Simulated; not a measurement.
Geometry relaxation, with input and output: Si$_{16}$C$_{15}$N (charge +1) (part 1 of 2)

The run: geometry relaxation of Si$_{16}$C$_{15}$N (defect cell, 32 atoms in the cell, total charge +1). Method and program: DFT PBE, scalar-relativistic, plane waves, PAW, no spin polarisation.

The structure derives from a Materials Project entry. It belongs to a series of runs on one base structure; here: N on a C site (a), charge +1, atoms relaxed at the host's cell.

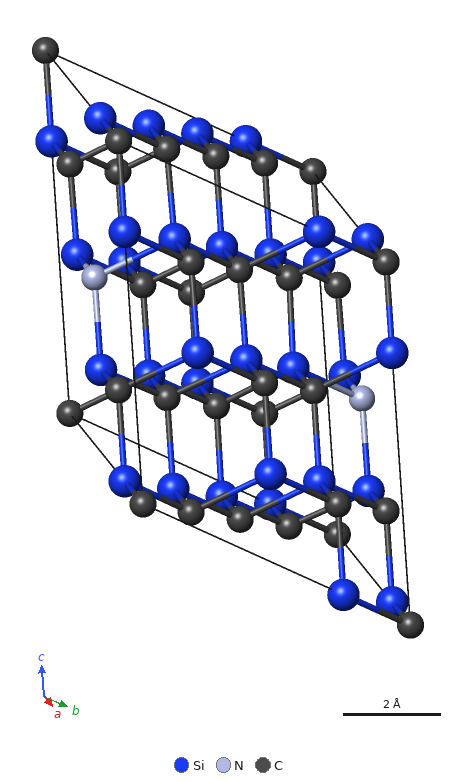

The structure as given in the input (ball-and-stick view of the cell of the calculation, seen slightly off an axis). An atom can appear more than once, as a periodic image. Near neighbours in the periodic cell (some may lie outside the picture): Si has 3 C at 1.85 to 1.90 Å and 1 N at 1.92 to 1.94 Å; Si has 4 C at 1.89 to 1.91 Å; N has 4 Si at 1.92 to 1.94 Å; C has 4 Si at 1.85 to 1.91 Å.

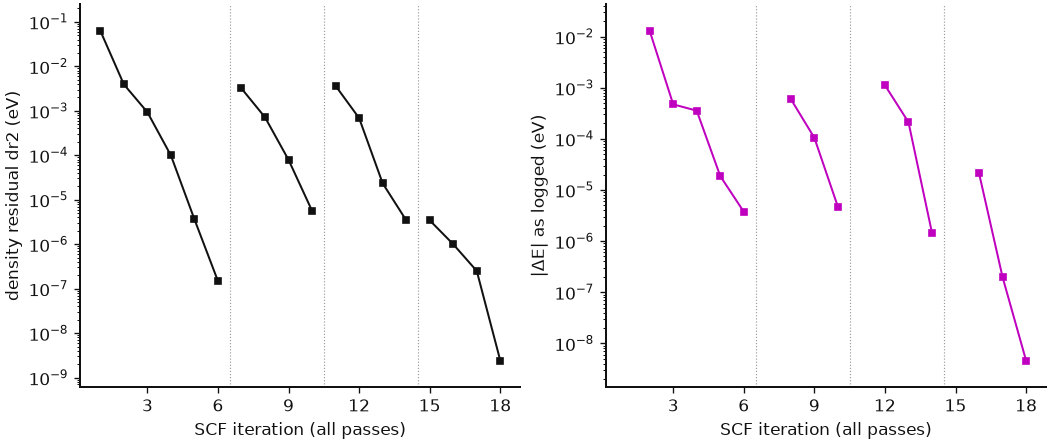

Convergence of the self-consistent field: density residual dr2 and size of the energy change against the SCF iteration. The dotted lines part the SCF passes of the relaxation: geometry steps, rejected trials and re-solves on a re-selected basis. The passes take 6, 4, 4 and 4 iterations.

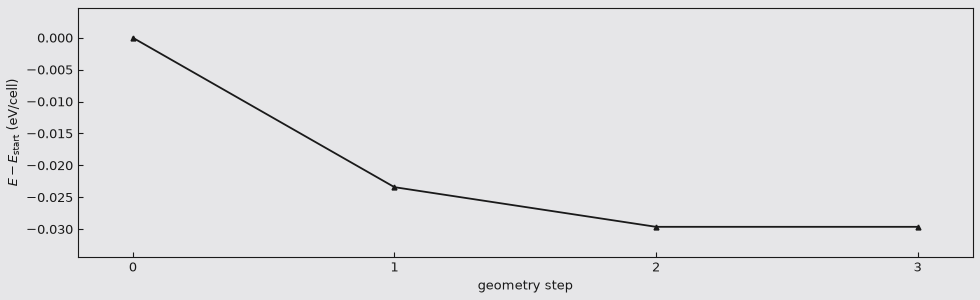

Progress of the relaxation, step by step (the first geometry is step 0 here and step 1 in the log).

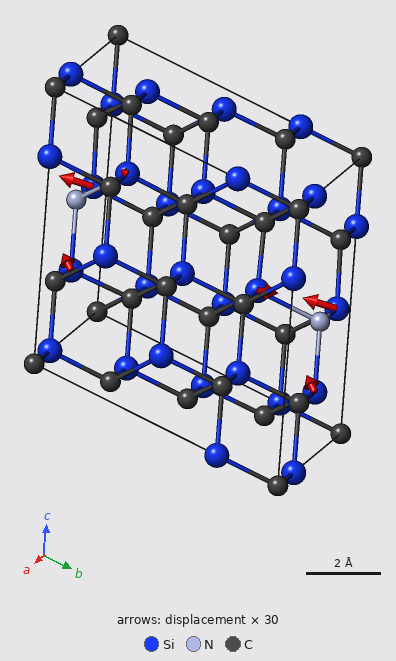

The starting structure with the displacements as red arrows, magnified 30 times (ball-and-stick view of the cell of the calculation, seen slightly off an axis). The energy falls by 29.6 meV per cell of the calculation in 3 geometry steps. The largest force component goes from 0.64 to 0.0046 eV/Å. The atom that moves furthest is Si4 (0.033 Å). Largest moves by element: Si 0.033 Å, N 0.006 Å, C 0.002 Å. The lattice vectors keep their values. Distances before and after: Si4–C21 1.847 → 1.879 Å, Si6–N17 1.944 → 1.921 Å, Si4–C30 1.900 → 1.879 Å, Si1–N17 1.931 → 1.920 Å. (Atoms are counted from 1 in the order of the input.)

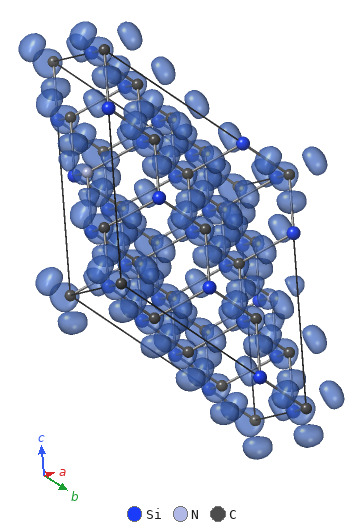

Isosurface of the ELF at 0.85 (blue), seen at an oblique angle. Only the valence region is drawn (cores and ρ < 0.01 e/Å³ removed). Sticks mark near contacts. The outline is the calculation cell. Values along the shortest contacts: Si–C (1.88 Å): the ELF peaks at about 0.95 between the atoms (a shared electron pair). Si–N (1.92 Å): the ELF peaks at about 0.90 between the atoms, which marks a shared but strongly polarised pair. In a PAW calculation such maps are meaningful between the atoms, not at the nuclei.

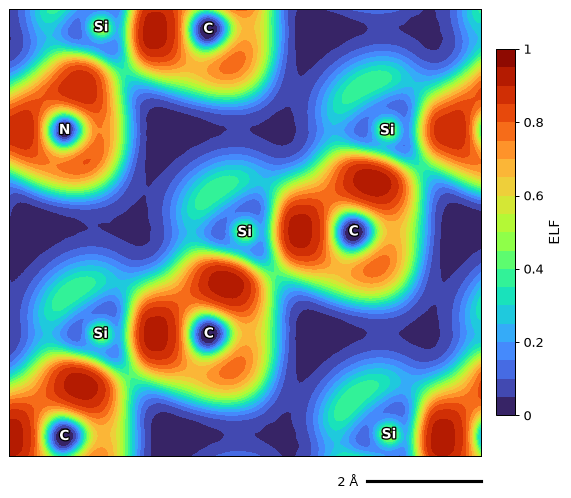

ELF on the (101̄) plane of the calculation cell. Atoms in the plane: Si, N and C. Si–C (1.90 Å): the ELF peaks at about 0.95 between the atoms (localised, shared-pair bonding). Si–N (1.92 Å): the ELF peaks at about 0.90 between the atoms (a shared but strongly polarised pair).

The input and output of the run follow.

The input:
```yaml
crystal:
  lattice:
    - [4.3797259415, -4.3797259415, 4.3797259415]
    - [4.3797259415, 4.3797259415, -4.3797259415]
    - [-4.3797259415, 4.3797259415, 4.3797259415]
  atoms:
    - { symbol: Si, position: [0.5018412877, 0.0024444282, 0.2455240787] }
    - { symbol: Si, position: [0.7509523671, 0.7509292609, 0.2501090506] }
    - { symbol: Si, position: [7.17867e-05, 0.5003512225, 0.2492626647] }
    - { symbol: Si, position: [0.2487001511, 0.0058585533, 0.5009280247] }
    - { symbol: Si, position: [0.250644039, 0.2512217052, 0.2501110311] }
    - { symbol: Si, position: [0.5003944935, 0.7448903228, 0.4988604795] }
    - { symbol: Si, position: [0.7501288538, 0.500973984, 0.4998514696] }
    - { symbol: Si, position: [0.0006882811, 0.0006707808, 0.7495817438] }
    - { symbol: Si, position: [0.0007010314, 0.2503922774, 0.4998487178] }
    - { symbol: Si, position: [0.2506478995, 0.750922168, 0.7504206354] }
    - { symbol: Si, position: [0.5003834991, 0.5009563754, 0.7495816113] }
    - { symbol: Si, position: [0.7501184974, 0.0006663378, 0.000159714] }
    - { symbol: Si, position: [0.7540561655, 0.2550306736, 0.7530744225] }
    - { symbol: Si, position: [6.23431e-05, 0.7500771132, -0.0004754419] }
    - { symbol: Si, position: [0.2498002934, 0.5003508074, -0.0004660418] }
    - { symbol: Si, position: [0.500394158, 0.2504014157, 0.0001680938] }
    - { symbol: "N", position: [0.5006469864, 0.001404593, 0.4993713629] }
    - { symbol: C, position: [0.7497372101, 0.7522703949, 0.4998455659] }
    - { symbol: C, position: [0.0003783104, 0.5006641714, 0.4998429897] }
    - { symbol: C, position: [0.251992872, 0.0006770356, 0.7492040163] }
    - { symbol: C, position: [0.251978896, 0.2500665255, 0.4998438746] }
    - { symbol: C, position: [0.500394156, 0.7522794508, 0.7492062107] }
    - { symbol: C, position: [0.7487844399, 0.4984062219, 0.7482425641] }
    - { symbol: C, position: [0.000380655, 0.0006562306, -0.0001622287] }
    - { symbol: C, position: [-0.0018807678, 0.2490590957, 0.7482387809] }
    - { symbol: C, position: [0.2510409074, 0.7513209099, 0.0021047688] }
    - { symbol: C, position: [0.5003816161, 0.5006625722, -0.0001505001] }
    - { symbol: C, position: [0.7497358141, 0.0006657849, 0.251449328] }
    - { symbol: C, position: [0.7487837478, 0.2490616137, -0.0024107606] }
    - { symbol: C, position: [0.0026412407, 0.7513203066, 0.2504885818] }
    - { symbol: C, position: [0.2510353887, 0.5029234535, 0.2504874036] }
    - { symbol: C, position: [0.5003894057, 0.2500188091, 0.2514536122] }
  host:
    lattice:
      - [0.0, 2.1898629708, 2.1898629708]
      - [2.1898629708, 0.0, 2.1898629708]
      - [2.1898629708, 2.1898629708, 0.0]
    atoms:
      - { symbol: Si, position: [0.25, 0.25, 0.25] }
      - { symbol: C, position: [0.0, 0.0, 0.0] }
total_charge: 1
basis:
  ecutwfc: 420
  xc_grid: 2
kpoints:
  mp_grid: { grid: [2, 2, 2], shift: [0.5, 0.5, 0.5] }
hamiltonian:
  xc: pbe
scf:
  occupations: { method: gaussian, width: 0.01 }
output:
  forces: true
  stress: false
  eigenvalues: true
  charged_corrections:
    defect_position: [0.5, 0.0, 0.5]
    epsilon: [[10.3878, 0.0, 0.0], [0.0, 10.3878, 0.0], [0.0, 0.0, 10.3878]]
  write_density: true
  write_potential: true
  elf: true
  volumetric_format: npy
relax:
  adjacent_minimum: "off"
  f_tol: 0.025
  max_steps: 45
```

Run as:
```bash
dft run input.yaml --threads 4 --pin off --max-ram 10240MiB --backend cpu --events-out ev --progress --plain --runs-dir out
```

What the program printed:
```
Engine: dft, x86_64-unknown-linux-gnu
Pseudopotentials: kind: paw
Pseudopotential: Si, paw, valence charge 4, recommended cutoff 420 eV (normal), Si.paw
Pseudopotential: N, paw, valence charge 5, recommended cutoff 420 eV (normal), N.paw
Pseudopotential: C, paw, valence charge 4, recommended cutoff 420 eV (normal), C.paw
Functional definition: PBE
  parameter kappa = 0.804
  parameter beta = 0.06672455060314922
  exchange = pbe_x(kappa = kappa, mu = beta*pi^2/3)
  correlation = pbe_c(beta = beta)
Crystal: 32 atoms, lattice volume = 336.048 Å³
Basis set: ecut = 420 eV, 6603 PW (Γ), exchange–correlation on 108×108×108 points (8 copies of the dense FFT grid, shifted against one another)
Bands: 96, of which v1, the nominal top of the filled ones, is band 64 counted from 1 (63 counted from 0)
Symmetry: 1 space group operations
Space group: P1 (ITA 1), of the structure as read, at distance tolerance 7.0e-5 Å
k-points: 4 of 8 (time reversal used)
Non-local potential: Si, projectors of the file, l = 0: 2, l = 1: 2, l = 2: 2
Non-local potential: N, projectors of the file, l = 0: 2, l = 1: 2, l = 2: 1
Non-local potential: C, projectors of the file, l = 0: 2, l = 1: 2, l = 2: 1
PAW form: soft (Blöchl's): semilocal exchange-correlation on the pseudo side does not see the compensation charge
PAW one-centre angular grid: Si, 110 points (default); XC on 64 Gauss nodes
PAW one-centre angular grid: N, 110 points (default); XC on 64 Gauss nodes
PAW one-centre angular grid: C, 110 points (default); XC on 64 Gauss nodes
Initial density: superposition of atomic densities (neutral atoms scaled as one to the charged cell's electrons: chi_scale 0, normalization atom), corrected by the library's trained network
Initial wavefunctions: pseudopotential atomic-orbital guess
Functional: x = pbe(κ = 0.804, μ = 0.2195149727645171), c = pbe(β = 0.06672455060314922)
SCF iter   1: F=—  HF=-14339.246967 eV  |F-HF|=—  |Δ(HF+E_count)|=         —  Δρ=4.12e-3  dr2=6.28e-2  ethr=1.77e-3  ⟨swp⟩=6.2  Hψ=1778  notcnv=0  defer=38
preconditioner: auto → Resta (q_TF=auto, 2.323 Å⁻¹)  ε∞=4.7  [insulator: Δε(μ)=2.608 eV  Ē_g=11.932 eV  σ=0.010 eV  W_gap=1.00  n_scr=78 (ndim 8)  ℏωp=22.9 eV  f_vac=0.000  D(μ)=0.00/eV (n_scr^D=0)  ε∞_Penn≈4.7]
SCF iter   2: F=—  HF=-14339.233949 eV  |F-HF|=—  |Δ(HF+E_count)|=   1.30e-2  Δρ=1.13e-3  dr2=3.92e-3  ethr=4.90e-5  ⟨swp⟩=2.8  Hψ=740  notcnv=0  defer=97
SCF iter   3: F=—  HF=-14339.234421 eV  |F-HF|=—  |Δ(HF+E_count)|=   4.73e-4  Δρ=5.38e-4  dr2=9.29e-4  ethr=3.06e-6  ⟨swp⟩=2.0  Hψ=538  notcnv=0  defer=97
SCF iter   4: F=—  HF=-14339.234778 eV  |F-HF|=—  |Δ(HF+E_count)|=   3.56e-4  Δρ=1.73e-4  dr2=9.89e-5  ethr=7.26e-7  ⟨swp⟩=2.8  Hψ=573  notcnv=0  defer=97
iter 5 did not close the SCF: its close was put off for the readings that it lacked (scf_convergence_deferred on its scf_iter line)
SCF iter   5: F=-14339.234800 eV  HF=-14339.234796 eV  |F-HF|=3.22e-6  |Δ(HF+E_count)|=   1.87e-5  Δρ=3.61e-5  dr2=3.62e-6  ethr=7.73e-8  ⟨swp⟩=2.0  Hψ=514  notcnv=0  defer=97
SCF iter   6: F=-14339.234800 eV  HF=-14339.234800 eV  |F-HF|=1.59e-8  |Δ(HF+E_count)|=   3.75e-6  Δρ=6.67e-6  dr2=1.48e-7  ethr=2.83e-9  ⟨swp⟩=16.5  Hψ=3329  notcnv=0
SCF 1 converged in 6 iterations: F = -14339.234800 eV  dr2 = 1.48e-7
  greatest PAW one-centre occupation: 0.783 electrons in one spin orbital (limit 2), on the N atom at site 16 (counted from 0), in its partial waves of l = 0
relax step   1: F+E_penalty+E_count = -14339.23480006 eV  Δ(F+E_penalty+E_count) = +0.000e0 eV  max|allowed force component| = 6.441e-1 eV/Å  Δτ_max = 0.0000 Å  (6 SCF iters, dr2 threshold 1.56e-5 eV, accepted)
Initial density: handed on by an earlier stage of this run
Initial wavefunctions: those handed on with the density
iter 1 solved again at ethr=2.68e-6 eV; its pass at ethr=3.10e-3 eV (dr2=3.43e-3 eV) is discarded
SCF iter   1: F=—  HF=-14339.258930 eV  |F-HF|=—  |Δ(HF+E_count)|=         —  Δρ=1.08e-3  dr2=3.17e-3  ethr=2.68e-6  ⟨swp⟩=2.0  Hψ=1128  notcnv=0  defer=97
preconditioner: auto → Resta (q_TF=auto, 2.323 Å⁻¹)  ε∞=4.7  [insulator: Δε(μ)=2.599 eV  Ē_g=11.918 eV  σ=0.010 eV  W_gap=1.00  n_scr=78 (ndim 8)  ℏωp=22.9 eV  f_vac=0.000  D(μ)=0.00/eV (n_scr^D=0)  ε∞_Penn≈4.7]
SCF iter   2: F=—  HF=-14339.258331 eV  |F-HF|=—  |Δ(HF+E_count)|=   6.00e-4  Δρ=4.89e-4  dr2=7.13e-4  ethr=2.47e-6  ⟨swp⟩=2.2  Hψ=451  notcnv=0  defer=97
SCF iter   3: F=—  HF=-14339.258226 eV  |F-HF|=—  |Δ(HF+E_count)|=   1.05e-4  Δρ=1.70e-4  dr2=7.88e-5  ethr=5.57e-7  ⟨swp⟩=2.2  Hψ=497  notcnv=0  defer=97
SCF iter   4: F=-14339.258218 eV  HF=-14339.258221 eV  |F-HF|=2.84e-6  |Δ(HF+E_count)|=   4.70e-6  Δρ=4.01e-5  dr2=5.62e-6  ethr=2.03e-8  ⟨swp⟩=17.8  Hψ=3879  notcnv=0
SCF 2 converged in 4 iterations: F = -14339.258218 eV  dr2 = 5.62e-6
relax step   2: F+E_penalty+E_count = -14339.25821832 eV  Δ(F+E_penalty+E_count) = -2.342e-2 eV  max|allowed force component| = 2.763e-1 eV/Å  Δτ_max = 0.0212 Å  (4 SCF iters, dr2 threshold 2.59e-5 eV, accepted)
SCF iter   1: F=—  HF=-14339.265770 eV  |F-HF|=—  |Δ(HF+E_count)|=         —  Δρ=9.89e-4  dr2=3.63e-3  ethr=9.52e-6  ⟨swp⟩=3.0  Hψ=794  notcnv=0  defer=97
preconditioner: auto → Resta (q_TF=auto, 2.323 Å⁻¹)  ε∞=4.7  [insulator: Δε(μ)=2.607 eV  Ē_g=11.918 eV  σ=0.010 eV  W_gap=1.00  n_scr=78 (ndim 8)  ℏωp=22.9 eV  f_vac=0.000  D(μ)=0.00/eV (n_scr^D=0)  ε∞_Penn≈4.7]
SCF iter   2: F=—  HF=-14339.264651 eV  |F-HF|=—  |Δ(HF+E_count)|=   1.12e-3  Δρ=4.43e-4  dr2=6.84e-4  ethr=2.84e-6  ⟨swp⟩=2.0  Hψ=648  notcnv=0  defer=97
SCF iter   3: F=—  HF=-14339.264439 eV  |F-HF|=—  |Δ(HF+E_count)|=   2.12e-4  Δρ=9.62e-5  dr2=2.34e-5  ethr=5.35e-7  ⟨swp⟩=2.0  Hψ=495  notcnv=0  defer=97
SCF iter   4: F=-14339.264436 eV  HF=-14339.264437 eV  |F-HF|=1.11e-6  |Δ(HF+E_count)|=   1.45e-6  Δρ=3.04e-5  dr2=3.46e-6  ethr=3.73e-9  ⟨swp⟩=17.0  Hψ=3783  notcnv=0
SCF 3 converged in 4 iterations: F = -14339.264436 eV  dr2 = 3.46e-6
relax step   3: F+E_penalty+E_count = -14339.26443610 eV  Δ(F+E_penalty+E_count) = -6.218e-3 eV  max|allowed force component| = 4.520e-3 eV/Å  Δτ_max = 0.0117 Å  (4 SCF iters, dr2 threshold 4.77e-6 eV, accepted)
iter 1 solved again at ethr=2.69e-9 eV; its pass at ethr=3.10e-3 eV (dr2=3.45e-6 eV) is discarded
SCF iter   1: F=—  HF=-14339.264458 eV  |F-HF|=—  |Δ(HF+E_count)|=         —  Δρ=3.04e-5  dr2=3.44e-6  ethr=2.69e-9  ⟨swp⟩=1.0  Hψ=920  notcnv=0
SCF iter   2: F=—  HF=-14339.264437 eV  |F-HF|=—  |Δ(HF+E_count)|=   2.12e-5  Δρ=1.80e-5  dr2=9.97e-7  ethr=2.69e-9  ⟨swp⟩=2.0  Hψ=514  notcnv=0
SCF iter   3: F=—  HF=-14339.264437 eV  |F-HF|=—  |Δ(HF+E_count)|=   1.97e-7  Δρ=7.82e-6  dr2=2.50e-7  ethr=7.79e-10  ⟨swp⟩=2.0  Hψ=513  notcnv=0
SCF iter   4: F=-14339.264437 eV  HF=-14339.264437 eV  |F-HF|=1.51e-9  |Δ(HF+E_count)|=   4.58e-9  Δρ=1.02e-6  dr2=2.41e-9  ethr=7.81e-11  ⟨swp⟩=9.5  Hψ=2250  notcnv=0
SCF 4 converged in 4 iterations: F = -14339.264437 eV  dr2 = 2.41e-9
relax step   4: F+E_penalty+E_count = -14339.26443738 eV  Δ(F+E_penalty+E_count) = -1.274e-6 eV  max|allowed force component| = 4.621e-3 eV/Å  Δτ_max = 0.0000 Å  (4 SCF iters, accepted)
SCF converged after 4 iterations
Free energy (F): -14339.264437 eV
Harris-Foulkes:  -14339.264437 eV  (|F-HF|=1.51e-9)
Internal energy: -14339.264437 eV  (E = F + TS)
E sigma→0 (E₀):  -14339.264437 eV
Fermi energy:    10.045477 eV
--- Per-component energies (eV) ---
  E_band       = 425.564664
  E_kinetic    = 2179.205579
  E_local      = -1803.772141  (includes V_loc(G=0)·N_el)
  E_nonlocal   = 839.261060
  E_hartree    = 556.753585
  E_xc         = -1683.458081
  E_vxc        = -1745.215512  (∫ρ·V_xc dr)
  E_paw        = -9818.996076  (= ΣΔE_a)
  E_vpaw       = -157.421730  (= ΣTr[D̂ρ^β])
  E_aug_tail   = 0.000275  (compensation charges beyond the density's cutoff)
  E_ewald      = -4608.258638
  E_smearing   = -0.000000  (= −TS)
  E_closure    = -0.000000  (closes the sum)
  E_deformation_potential = 17.767190  (in the stress; not in F)
  Σ components = -14339.264437   (vs F -14339.264437, Δ=0.00e0)
--- Forces (eV/Å), atoms counted from 1 ---
  atom   1  Si    -0.00095440     0.00192876     0.00157526
  atom   2  Si     0.00066186    -0.00123748     0.00074488
  atom   3  Si    -0.00004573     0.00088859    -0.00056182
  atom   4  Si     0.00157820     0.00138607    -0.00101486
  atom   5  Si     0.00100564    -0.00050847    -0.00192805
  atom   6  Si     0.00358602     0.00307320    -0.00345199
  atom   7  Si     0.00073585     0.00028515    -0.00005083
  atom   8  Si     0.00033309    -0.00016861     0.00078149
  atom   9  Si    -0.00031651     0.00142491    -0.00127885
  atom  10  Si    -0.00018414     0.00034836     0.00006758
  atom  11  Si     0.00136755     0.00199395     0.00036504
  atom  12  Si     0.00048644    -0.00024634    -0.00009648
  atom  13  Si     0.00104517     0.00102579     0.00034604
  atom  14  Si     0.00050156     0.00094539     0.00109729
  atom  15  Si     0.00088696    -0.00027212    -0.00018489
  atom  16  Si     0.00060045    -0.00049716    -0.00081497
  atom  17  N     -0.00268814    -0.00462077     0.00108817
  atom  18  C      0.00019630    -0.00018509     0.00027169
  atom  19  C      0.00012960    -0.00018801     0.00024723
  atom  20  C     -0.00017273    -0.00010668     0.00090825
  atom  21  C     -0.00183667    -0.00282424     0.00256797
  atom  22  C     -0.00076241     0.00043153     0.00061988
  atom  23  C     -0.00127795    -0.00118587    -0.00050808
  atom  24  C      0.00020815     0.00046462    -0.00000466
  atom  25  C     -0.00058757    -0.00058897    -0.00076316
  atom  26  C     -0.00124319    -0.00040864    -0.00024717
  atom  27  C     -0.00006594     0.00009135    -0.00017933
  atom  28  C     -0.00025661     0.00068248     0.00042109
  atom  29  C     -0.00079404    -0.00076609    -0.00039607
  atom  30  C     -0.00081182    -0.00136671    -0.00034895
  atom  31  C     -0.00033379    -0.00001442     0.00013394
  atom  32  C     -0.00096871     0.00022775     0.00058658
  max |Σ_I F_I| component: 2.25e-5 eV/Å
```

The PBE relaxation behind this (32 atoms in its input) needed 49 s (wall time) on 4 threads of AMD EPYC (Zen 3), with a peak memory of 0.93 GiB. The machine was shared, so the time is rough. The program was a development build.
